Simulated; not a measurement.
## Single-point calculation of NiS$_{2}$

NiS$_{2}$ (12 atoms in the cell), computed with DFT PBE+U, scalar-relativistic, plane waves, PAW, Ueff = 6.2 eV on Ni d, spin-polarised.

The structure derives from an entry of the Crystallography Open Database. Figures and captions count atoms from 1; the log counts them from 0 in places.

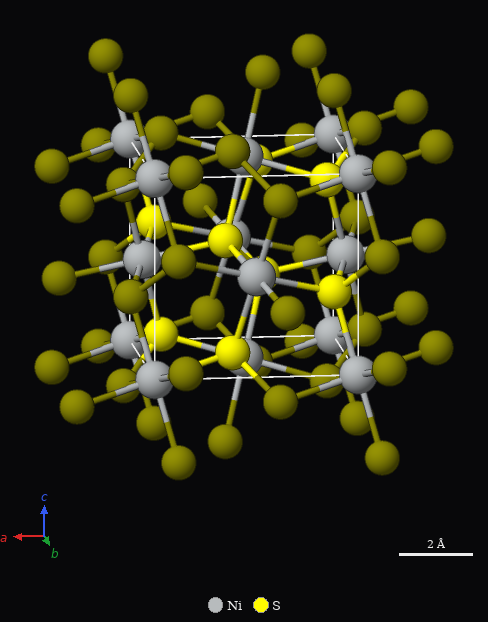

Figure 1. The structure (ball-and-stick view of the cell of the calculation, seen at an oblique angle; neighbours outside the cell are drawn fainter).

Results in brief:

| quantity | value |
| --- | --- |
| outcome | converged |
| space group (tolerance 0.01 Å) | Pa-3 (205) |
| electrons treated | 120 |
| free energy | −30570.2398 eV |
| Fermi energy | 11.364 eV |
| gap on the k-point mesh | 0.69 eV |
| net moment of the cell | 0.00 μB |
| integrated absolute moment | 6.93 μB |
| pressure | 6.55 GPa |
| largest force (length of the vector) | 0.075 eV/Å |
| hardware | 8 threads of Arm Neoverse V1, 24 GiB of memory available, shared host |
| wall time | 13 s (CPU time 100 s) |
| peak memory | 1.5 GiB |

The cell is under a pressure of 6.6 GPa at this level, so it is not at its equilibrium volume.

Input:
```yaml
crystal:
  lattice:
    - [5.6873, 0.0, 0.0]
    - [0.0, 5.6873, 0.0]
    - [0.0, 0.0, 5.6873]
  atoms:
    - { symbol: Ni, position: [0.0, 0.0, 0.0], spin: 4.0 }
    - { symbol: Ni, position: [0.5, 0.0, 0.5], spin: 4.0 }
    - { symbol: Ni, position: [0.5, 0.5, 0.0], spin: -4.0 }
    - { symbol: Ni, position: [0.0, 0.5, 0.5], spin: -4.0 }
    - { symbol: S, position: [0.3949709081, 0.3949709081, 0.3949709081] }
    - { symbol: S, position: [0.1050290919, 0.6050290919, 0.8949709081] }
    - { symbol: S, position: [0.8949709081, 0.1050290919, 0.6050290919] }
    - { symbol: S, position: [0.6050290919, 0.8949709081, 0.1050290919] }
    - { symbol: S, position: [0.6050290919, 0.6050290919, 0.6050290919] }
    - { symbol: S, position: [0.8949709081, 0.3949709081, 0.1050290919] }
    - { symbol: S, position: [0.1050290919, 0.8949709081, 0.3949709081] }
    - { symbol: S, position: [0.3949709081, 0.1050290919, 0.8949709081] }
basis:
  ecutwfc: 420
  ecutrho_ratio: 4
kpoints:
  mp_grid: { grid: [4, 4, 4] }
hamiltonian:
  xc: pbe
  hubbard: { sites: [{ species: Ni, l: d, u_eff: 6.2 }] }
scf:
  occupations: { method: gaussian, width: 0.05 }
  lower_state_search: "off"
output:
  forces: true
  stress: true
  eigenvalues: true
  populations: true
  hubbard: { sites: [{ species: Ni, l: d }] }
magnetization:
  spin_polarized: true
checkpoint:
  read: start.run
  write: ck
  compress: false
  write_wavefunctions: false
  write_every: 100000
```

Run as:
```bash
dft run input.yaml --threads 8 --pin off --max-ram 22528MiB --backend cpu --events-out ev --progress --plain --runs-dir out
```

The program's output:
```
Ni: projections on atomic orbitals take those of the free atom [Ne] 3s2 3p6 3d8 4s2, of charge +0.00 (hamiltonian.pseudopotentials.projection_atoms); the dataset's partial waves leave at most 1.6e-6 of an orbital's norm unspanned inside its sphere
S: projections on atomic orbitals take those of the free atom [Ne] 3s2 3p4, of charge +0.00 (hamiltonian.pseudopotentials.projection_atoms); the dataset's partial waves leave at most 1.6e-7 of an orbital's norm unspanned inside its sphere
Engine: dft, aarch64-unknown-linux-gnu
Pseudopotentials: kind: paw
Pseudopotential: Ni, paw, valence charge 18, recommended cutoff 420 eV (normal), Ni.paw
Pseudopotential: S, paw, valence charge 6, recommended cutoff 420 eV (normal), S.paw
Functional definition: PBE
  parameter kappa = 0.804
  parameter beta = 0.06672455060314922
  exchange = pbe_x(kappa = kappa, mu = beta*pi^2/3)
  correlation = pbe_c(beta = beta)
Crystal: 12 atoms, lattice volume = 183.958 Å³
Basis set: ecut = 420 eV, 3695 PW (Γ), exchange–correlation on 80×80×80 points (8 copies of the dense FFT grid, shifted against one another)
Bands: 82, of which v1, the nominal top of the filled ones, is band 60 counted from 1 (59 counted from 0)
Symmetry: 4 space group operations
Space group: P21/c (ITA 14), of the structure as read, at distance tolerance 5.7e-5 Å
Magnetic group: BNS 61.436 (UNI 534), of the structure as read, at distance tolerance 5.7e-5 Å
k-points: 30 of 64
Non-local potential: Ni, projectors of the file, l = 0: 3, l = 1: 2, l = 2: 3, l = 3: 1
Non-local potential: S, projectors of the file, l = 0: 2, l = 1: 2, l = 2: 2
PAW form: soft (Blöchl's): semilocal exchange-correlation on the pseudo side does not see the compensation charge
PAW one-centre angular grid: Ni, 590 points (default); XC on 64 Gauss nodes
PAW one-centre angular grid: S, 110 points (default); XC on 64 Gauss nodes
Initial density: read from a saved state, or passed on in memory by an earlier SCF of this step, an earlier step, the calling program or the single point that the run made first
Stability of the state it starts from, as read at its close in the collinear treatment: not read negative (Ritz values of 1 − χ₀K, real part plus size of imaginary part, from 0.20 to 0.27, by its mixing steps under the symmetry group of the SCF that read it); its run was given moments
Starting moments: Σ|m| = 16 μB on 4 of 12 sites; this step starts from the density that it was given
Initial wavefunctions: pseudopotential atomic-orbital guess
Functional: x = pbe(κ = 0.804, μ = 0.2195149727645171), c = pbe(β = 0.06672455060314922)
iter 1 solved again at ethr=2.74e-7 eV; its pass at ethr=3.10e-3 eV (dr2=3.29e-4 eV) is discarded
SCF iter   1: F=—  HF=-30570.239754 eV  |F-HF|=—  |Δ(HF+E_count)|=         —  Δρ=1.22e-4 (↑1.21e-4 ↓1.22e-4)  dr2=2.77e-5  dr2_m=1.50e-5  M=0.000 μB ∫|m|=6.927 μB  β_m=0.30  ethr=2.74e-7  ⟨swp⟩=3.2  Hψ=33821  notcnv=0  defer=1
preconditioner: auto → Resta (q_TF=auto, 2.541 Å⁻¹)  ε∞=6.2  [insulator: Δε(μ)=0.686 eV  Ē_g=11.296 eV  σ=0.050 eV  W_gap=1.00  n_scr=56 (ndim 8)  ℏωp=25.7 eV  f_vac=0.000  D(μ)=0.00/eV (n_scr^D=0)  ε∞_Penn≈6.2]
spin=Collinear: Resta preconditioning applied to the charge; magnetization (m = ρ↑ − ρ↓) channel mixes plain (no charge-response kernel on spin).
SCF iter   2: F=—  HF=-30570.239762 eV  |F-HF|=—  |Δ(HF+E_count)|=   8.27e-6  Δρ=8.87e-5 (↑8.87e-5 ↓8.86e-5)  dr2=8.91e-6  dr2_m=8.23e-6  M=0.000 μB ∫|m|=6.927 μB  β_m=0.64  ethr=2.31e-8  ⟨swp⟩=2.0  Hψ=7660  notcnv=0
SCF iter   3: F=—  HF=-30570.239791 eV  |F-HF|=—  |Δ(HF+E_count)|=   2.86e-5  Δρ=9.70e-5 (↑9.38e-5 ↓9.70e-5)  dr2=3.19e-5  dr2_m=3.92e-6  M=0.000 μB ∫|m|=6.929 μB  β_m=0.57  ethr=7.43e-9  ⟨swp⟩=2.0  Hψ=8506  notcnv=0
SCF iter   4: F=—  HF=-30570.239797 eV  |F-HF|=—  |Δ(HF+E_count)|=   5.55e-6  Δρ=3.42e-5 (↑3.31e-5 ↓3.42e-5)  dr2=2.64e-6  dr2_m=8.56e-7  M=0.000 μB ∫|m|=6.928 μB  β_m=0.79  ethr=7.43e-9  ⟨swp⟩=2.0  Hψ=8506  notcnv=0
SCF iter   5: F=—  HF=-30570.239800 eV  |F-HF|=—  |Δ(HF+E_count)|=   3.89e-6  Δρ=1.53e-5 (↑1.53e-5 ↓1.17e-5)  dr2=5.67e-7  dr2_m=1.31e-7  M=0.000 μB ∫|m|=6.927 μB  β_m=0.89  ethr=2.20e-9  ⟨swp⟩=2.0  Hψ=7025  notcnv=0
SCF iter   6: F=—  HF=-30570.239801 eV  |F-HF|=—  |Δ(HF+E_count)|=   7.01e-7  Δρ=1.17e-5 (↑1.17e-5 ↓1.07e-5)  dr2=5.02e-7  dr2_m=3.08e-8  M=0.000 μB ∫|m|=6.927 μB  β_m=0.83  ethr=4.73e-10  ⟨swp⟩=2.1  Hψ=8431  notcnv=0
SCF iter   7: F=—  HF=-30570.239801 eV  |F-HF|=—  |Δ(HF+E_count)|=   3.00e-8  Δρ=6.97e-6 (↑5.62e-6 ↓6.97e-6)  dr2=1.29e-7  dr2_m=1.45e-8  M=0.000 μB ∫|m|=6.927 μB  β_m=0.92  ethr=4.18e-10  ⟨swp⟩=2.0  Hψ=7313  notcnv=0
SCF iter   8: F=-30570.239801 eV  HF=-30570.239801 eV  |F-HF|=1.45e-8  |Δ(HF+E_count)|=   1.94e-7  Δρ=2.75e-6 (↑2.75e-6 ↓2.64e-6)  dr2=1.13e-8  dr2_m=3.90e-9  M=0.000 μB ∫|m|=6.927 μB  ethr=8.33e-11  ⟨swp⟩=4.0  Hψ=15374  notcnv=0
SCF 1 converged in 8 iterations: F = -30570.239801 eV  dr2 = 1.13e-8
  greatest PAW one-centre occupation: 1.002 electrons in one spin orbital (limit 2), on the Ni atom at site 1 (counted from 0), in its partial waves of l = 1
SCF converged after 8 iterations
Magnetization: 0.0000 μB (60.0000 up, 60.0000 down)
Absolute magnetization: 6.9259 μB (∫|ρ↑−ρ↓|, with the PAW one-centre terms)
Spin contamination: 3.8016 ħ² per cell (⟨S²⟩ above its minimum at these occupations)
Per-site moments (μB) at R_I (Å): [(1.458676928707301, 0.9899618163352841), (1.4586769287073025, 0.989961816335284), (-1.458668463775858, 0.989961816335284), (-1.4586684637758585, 0.989961816335284), (-0.04049859508308457, 0.853552667501246), (-0.04049859508308472, 0.8535526675012464), (0.04049622039317623, 0.8535526675012464), (0.040496220393176324, 0.8535526675012464), (-0.04049859508308441, 0.853552667501246), (-0.04049859508308462, 0.8535526675012464), (0.04049622039317633, 0.8535526675012464), (0.04049622039317634, 0.8535526675012464)]
Free energy (F): -30570.239801 eV
Harris-Foulkes:  -30570.239801 eV  (|F-HF|=1.45e-8)
Internal energy: -30570.239801 eV  (E = F + TS)
E sigma→0 (E₀):  -30570.239801 eV
Fermi energy:    11.363925 eV
--- Per-component energies (eV) ---
  E_band       = -1664.256858
  E_kinetic    = 1975.005224
  E_local      = -19803.849479  (includes V_loc(G=0)·N_el)
  E_nonlocal   = 2787.297571
  E_hartree    = 8374.694905
  E_xc         = -1113.550231
  E_vxc        = -1133.876068  (∫ρ·V_xc dr)
  E_hubbard    = 6.100718  (on-site DFT+U / exact-exchange correction)
  E_vhub       = -93.070408  (the Hubbard potential's part of the band-sum identity)
  E_paw        = -11326.577242  (= ΣΔE_a)
  E_vpaw       = -2145.160253  (= ΣTr[D̂ρ^β])
  E_aug_tail   = 0.001845  (compensation charges beyond the density's cutoff)
  E_ewald      = -11469.363112
  E_smearing   = -0.000000  (= −TS)
  E_closure    = -0.000000  (closes the sum)
  Σ components = -30570.239801   (vs F -30570.239801, Δ=0.00e0)
--- Forces (eV/Å), atoms counted from 1 ---
  atom   1  Ni     0.00000000    -0.00000000     0.00000000
  atom   2  Ni     0.00000000    -0.00000000     0.00000000
  atom   3  Ni     0.00000000     0.00000000    -0.00000000
  atom   4  Ni     0.00000000     0.00000000     0.00000000
  atom   5  S      0.00306746    -0.06526922     0.03600083
  atom   6  S     -0.00306746     0.06526922     0.03600083
  atom   7  S      0.00306621     0.06526503    -0.03600160
  atom   8  S     -0.00306621    -0.06526503    -0.03600160
  atom   9  S     -0.00306746     0.06526922    -0.03600083
  atom  10  S      0.00306746    -0.06526922    -0.03600083
  atom  11  S     -0.00306621    -0.06526503     0.03600160
  atom  12  S      0.00306621     0.06526503     0.03600160
  max |Σ_I F_I| component: 6.94e-18 eV/Å
--- Stress (GPa, compression-positive) ---
        6.642881      -0.000006       0.000000
       -0.000007       6.614980       0.000000
        0.000000       0.000000       6.400612
  P = ⅓ Tr σ = 6.5528 GPa (65.528 kbar)
--- Band table (eV; the first three rows and the last of 60) ---
  k-point 0 ↑: bands = ["-94.3205", "-94.3205", "-92.4679", "-92.4679", "-54.7634", "-54.7634", "-54.7207", "-54.7207", "-54.6040", "-54.6039", "-52.9186", "-52.9186", "-52.9018", "-52.9018", "-52.8505", "-52.8504", "-6.0090", "-4.7222", "-4.6527", "-4.5826", "-1.3191", "-1.2851", "-1.2471", "-0.3500", "2.9739", "3.0758", "3.1712", "3.2558", "4.0138", "4.1113", "4.3162", "4.5623", "4.5693", "4.7355", "4.7675", "4.7845", "4.7974", "4.8505", "4.8898", "5.2642", "5.2796", "5.4879", "5.5076", "5.5718", "5.5821", "5.5840", "5.6381", "5.7307", "5.7414", "6.7941", "6.8533", "7.0088", "7.3067", "7.3211", "7.3438", "8.3601", "8.8538", "9.5933", "9.9404", "10.9209", "12.0549", "12.1028", "12.4068", "12.8549", "13.1292", "13.7379", "13.7688", "13.7936", "15.6959", "16.7743", "16.7874", "16.7989", "17.3331", "17.3916", "17.4491", "18.0831", "18.0892", "18.1705", "18.2302", "18.2833", "18.4676", "18.4834"]
  k-point 1 ↑: bands = ["-94.3205", "-94.3205", "-92.4679", "-92.4679", "-54.7634", "-54.7634", "-54.7207", "-54.7207", "-54.6040", "-54.6039", "-52.9186", "-52.9186", "-52.9018", "-52.9017", "-52.8504", "-52.8504", "-5.8412", "-4.9000", "-4.6233", "-4.6122", "-1.3203", "-1.2693", "-1.1709", "-0.5909", "3.0323", "3.1412", "3.3013", "3.3354", "3.5699", "3.9518", "4.1091", "4.1561", "4.3258", "4.5481", "4.5747", "4.6358", "4.8122", "4.9002", "4.9839", "5.1911", "5.3682", "5.4528", "5.4919", "5.5255", "5.5912", "5.9792", "6.2040", "6.3271", "6.5237", "6.6121", "6.9896", "7.0781", "7.2050", "7.6343", "7.8474", "8.4857", "8.9211", "9.5662", "9.9595", "10.3839", "12.0676", "12.1500", "12.3966", "12.5367", "13.0268", "13.2880", "13.4786", "13.5954", "15.7818", "15.9212", "16.2080", "16.6989", "16.7093", "17.0234", "17.5459", "17.8728", "17.9346", "18.1740", "18.4733", "18.5526", "18.6360", "18.9713"]
  k-point 2 ↑: bands = ["-94.3205", "-94.3205", "-92.4679", "-92.4679", "-54.7634", "-54.7634", "-54.7207", "-54.7207", "-54.6039", "-54.6039", "-52.9186", "-52.9186", "-52.9018", "-52.9018", "-52.8504", "-52.8504", "-5.4002", "-5.4002", "-4.5911", "-4.5911", "-1.2801", "-1.2801", "-0.9619", "-0.9619", "3.0922", "3.0922", "3.2853", "3.2853", "3.6853", "3.6853", "3.9067", "3.9067", "4.3525", "4.3525", "4.5177", "4.5177", "4.7844", "4.7844", "5.0979", "5.0979", "5.4154", "5.4154", "5.6004", "5.6004", "6.0427", "6.0427", "6.3707", "6.3707", "6.7682", "6.7682", "7.2656", "7.2656", "7.8499", "7.8499", "8.4075", "8.4075", "9.0837", "9.0837", "9.9160", "9.9160", "12.1076", "12.1076", "12.4485", "12.4485", "12.9071", "12.9071", "13.2217", "13.2217", "15.4092", "15.4092", "16.0077", "16.0077", "16.5485", "16.5485", "17.7420", "17.7420", "18.3497", "18.3497", "18.7084", "18.7084", "18.9514", "18.9514"]
  k-point 29 ↓: bands = ["-94.3206", "-94.3206", "-92.4678", "-92.4678", "-54.7635", "-54.7635", "-54.7208", "-54.7208", "-54.6040", "-54.6040", "-52.9185", "-52.9185", "-52.9016", "-52.9016", "-52.8503", "-52.8503", "-4.9108", "-4.9108", "-4.8431", "-4.8431", "-1.6722", "-1.6722", "-1.4957", "-1.4957", "2.9351", "2.9351", "3.0086", "3.0086", "4.1262", "4.1262", "4.4848", "4.4848", "4.6861", "4.6861", "4.9897", "4.9897", "5.0163", "5.0163", "5.0594", "5.0594", "5.2751", "5.2751", "5.4868", "5.4868", "5.8139", "5.8139", "6.2866", "6.2866", "7.6271", "7.6271", "8.2928", "8.2928", "8.3448", "8.3448", "8.3977", "8.3977", "8.4640", "8.4640", "8.5396", "8.5396", "11.7081", "11.7081", "11.9626", "11.9626", "13.2140", "13.2140", "13.3120", "13.3120", "15.9306", "15.9306", "16.1187", "16.1187", "16.3784", "16.3784", "16.4002", "16.4002", "18.0979", "18.0979", "18.2057", "18.2057", "18.5116", "18.5116"]
Occupation matrices written to [file]
--- Löwdin populations: 12 sites ---
  site symbol       q [e]    m [muB]
     0     Ni     17.1345     1.4030
     1     Ni     17.1345     1.4030
     2     Ni     17.1345    -1.4030
     3     Ni     17.1345    -1.4030
     4      S      6.2995    -0.0825
     5      S      6.2995    -0.0825
     6      S      6.2995     0.0825
     7      S      6.2995     0.0825
     8      S      6.2995    -0.0825
     9      S      6.2995    -0.0825
    10      S      6.2995     0.0825
    11      S      6.2995     0.0825
  spilling = 0.008885 (of n_electrons = 120.000000)
--- Occupation matrices: 4 shells (run DFT+U table (all-electron-ortho-atomic); ε = 1.20e-2) ---
  Ni0 d_3D: site group C3i (-3)
  Ni0 d_3D up     Tr n = 4.9569  λ = 0.989 0.990 0.992 0.992 0.994  [5× z2 0.20 (T2g 0.60) Eg(0.80)]
  Ni0 d_3D dn     Tr n = 3.5327  λ = 0.277 0.296 0.984 0.985 0.990  [z2 0.46 (Eg 1.00) Eg(1.00) | x2-y2 0.49 (Eg 1.00) Eg(1.00) | 3× xy 0.27 (T2g 1.00) Eg(0.67)]
  Ni1 d_3D: site group C3i (-3)
  Ni1 d_3D up     Tr n = 4.9569  λ = 0.989 0.990 0.992 0.992 0.994  [5× z2 0.20 (T2g 0.60) Eg(0.80)]
  Ni1 d_3D dn     Tr n = 3.5327  λ = 0.277 0.296 0.984 0.985 0.990  [z2 0.46 (Eg 1.00) Eg(1.00) | x2-y2 0.49 (Eg 1.00) Eg(1.00) | 3× xy 0.27 (T2g 1.00) Eg(0.67)]
  Ni2 d_3D: site group C3i (-3)
  Ni2 d_3D up     Tr n = 3.5327  λ = 0.277 0.296 0.984 0.985 0.990  [z2 0.46 (Eg 1.00) Eg(1.00) | x2-y2 0.49 (Eg 1.00) Eg(1.00) | 3× xy 0.27 (T2g 1.00) Eg(0.67)]
  Ni2 d_3D dn     Tr n = 4.9569  λ = 0.989 0.990 0.992 0.992 0.994  [5× z2 0.20 (T2g 0.60) Eg(0.80)]
  Ni3 d_3D: site group C3i (-3)
  Ni3 d_3D up     Tr n = 3.5327  λ = 0.277 0.296 0.984 0.985 0.990  [z2 0.46 (Eg 1.00) Eg(1.00) | x2-y2 0.49 (Eg 1.00) Eg(1.00) | 3× xy 0.27 (T2g 1.00) Eg(0.67)]
  Ni3 d_3D dn     Tr n = 4.9569  λ = 0.989 0.990 0.992 0.992 0.994  [5× z2 0.20 (T2g 0.60) Eg(0.80)]
  Tr n, λ and their labels are of the run-group-symmetrised matrices; stabiliser: 8 of 48 elements of G0×{1,Θ} (closed), max defect 7.8e-6 at τ = 2.5e-3
```

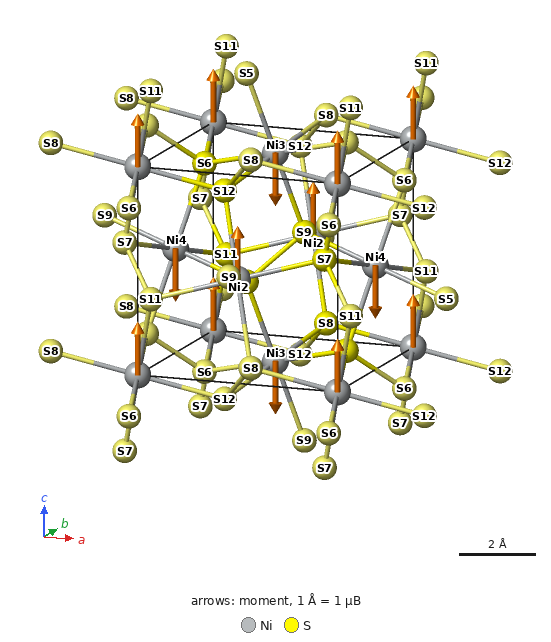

Figure 2. Magnetic moments of the sites as orange arrows (ball-and-stick view of the cell of the calculation, seen slightly off an axis; neighbours outside the cell are drawn fainter; atoms are numbered from 1 in the order of the input); small moments hardly show. The run is collinear, so the axis drawn is arbitrary. Site moments: Ni1, Ni2 (1.46 μB); Ni3, Ni4 (−1.46 μB). They are counted near the atoms and needn't add up to the moment of the cell.

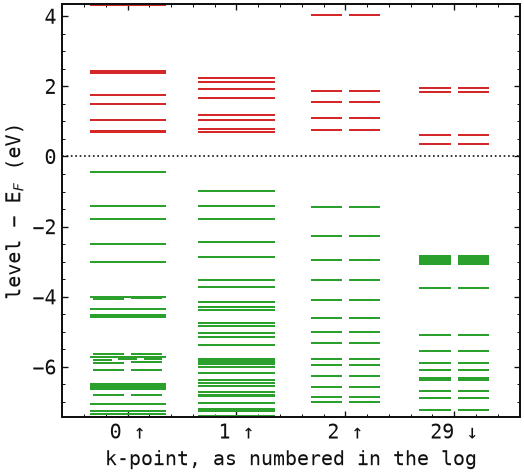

Figure 3. Kohn–Sham levels near the Fermi level (dotted) at the few k-points that the log prints; levels within 0.02 eV of each other stand side by side. Among these points the highest filled and lowest empty levels are 0.79 eV apart; the gap on the full mesh, 0.69 eV, has an edge at a point that isn't printed.
